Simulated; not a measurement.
**CHLiOSi: single-point calculation**

System: CHLiOSi.
Method: RHF-CCSD(T), frozen core/def2-TZVPP.

The geometry comes from this level: PBE0-D4/def2-TZVP.

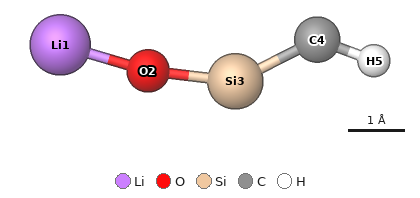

The structure (ball-and-stick view, seen on its broad side; atoms are numbered from 1 in the order of the input). Sticks mark near contacts.

### The input
```yaml
crystal:
  periodic: [false, false, false]
  atoms:
    - {symbol: Li, position_ang: [-1.741580, -2.088182, 1.274044]}
    - {symbol: O, position_ang: [-0.599663, -1.200721, 0.492421]}
    - {symbol: Si, position_ang: [0.345462, -0.141269, -0.190750]}
    - {symbol: C, position_ang: [0.603649, 1.454784, -0.523148]}
    - {symbol: H, position_ang: [1.392132, 1.975388, -1.052566]}
basis:
  gaussian: {orbitals: def2-TZVPP}
correlation: {method: ccsd_t}
```

Launched with:
```bash
dft run in.yaml --threads 2 --pin off --events-out ev --progress --plain --max-ram 4352MiB
```

### The program's output
```
Functional definition: HF
  name "HF"
  cite "Fock, Z. Phys. 61, 126 (1930) doi:10.1007/BF01340294"
  parent pbe
  exchange = exact_x
  correlation = 0
866 factors; integrals over basis functions are off by at most 1.4e-3 eV
mean field evaluation 1: about -11142.5544 eV, gradient 5.1e1 eV
mean field evaluation 2: about -11142.5612 eV, gradient 5.1e1 eV
mean field evaluation 4: about -11147.9927 eV, gradient 3.0e0 eV
mean field evaluation 8: about -11148.0561 eV, gradient 6.3e-1 eV
mean field evaluation 16: about -11148.0637 eV, gradient 5.6e-6 eV
mean field evaluation 32: about -11143.9366 eV, gradient 2.6e-2 eV
mean field evaluation 64: about -11143.9366 eV, gradient 4.1e-3 eV
mean field -11148.06367766 eV, -409.6837837249 hartree, gradient 5.6e-6 eV, S^2 0.000000; 3 other end points of the search recorded, 0 dependent functions left out; unrestricted orbitals would lower it
determinant -11148.06367766 eV, -409.6837837249 hartree, with singles and doubles -11163.61262120 eV, -410.2551968606 hartree
determinant -11143.93659259 eV, -409.5321161463 hartree, with singles and doubles -11158.80353282 eV, -410.0784661226 hartree
7 core orbitals not correlated: weight in the atoms' cores, before any rotation towards them, 1.000 or more for the frozen orbitals, at most 0.000 for the correlated occupied ones
reference -11148.06367766 eV, -409.6837837249 hartree; 9, 9 occupied and 121, 121 virtual orbitals, 866 factors
second order -15.11053459 eV of doubles, -0.00000000 eV of singles
cycle   1  -15.40610255 eV  change   -9.4e-1 eV  update   3.0e-2
cycle   2  -15.45007200 eV  change   -4.4e-2 eV  update   7.6e-3
cycle   3  -15.44776820 eV  change    2.3e-3 eV  update   4.7e-3
cycle   4  -15.44691356 eV  change    8.5e-4 eV  update   1.8e-3
cycle   5  -15.44750037 eV  change   -5.9e-4 eV  update   7.9e-4
cycle   6  -15.44765076 eV  change   -1.5e-4 eV  update   3.7e-4
cycle   7  -15.44771565 eV  change   -6.5e-5 eV  update   2.2e-4
cycle   8  -15.44784924 eV  change   -1.3e-4 eV  update   1.2e-4
cycle   9  -15.44789652 eV  change   -4.7e-5 eV  update   5.3e-5
cycle  10  -15.44786532 eV  change    3.1e-5 eV  update   2.2e-5
cycle  11  -15.44786129 eV  change    4.0e-6 eV  update   8.8e-6
```

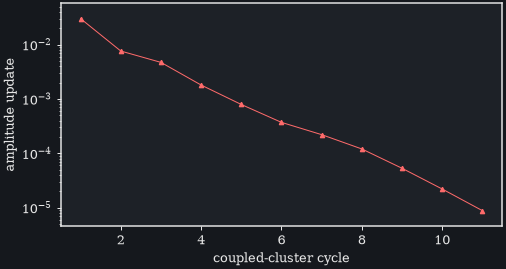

Convergence of the coupled-cluster equations: amplitude update against the coupled-cluster cycle. The residual falls at every step.

```
perturbative correction -0.81320906 eV, -0.0298848818 hartree
Total energy: -11164.32474801 eV, -410.2813670382 hartree
```

### Key numbers

```tsv
quantity	value
outcome	converged
total energy	−11164.3247 eV
mean-field energy	−11148.0637 eV
CCSD correlation	−15.4479 eV
(T) correction	−0.8132 eV
T1 diagnostic	0.023
SCF solution under orbital rotations	stable within restricted orbitals
hardware	2 threads of Arm Neoverse V1, 23 GiB of memory available, shared host
wall time	9 s (CPU time 17 s)
peak memory	0.57 GiB
```
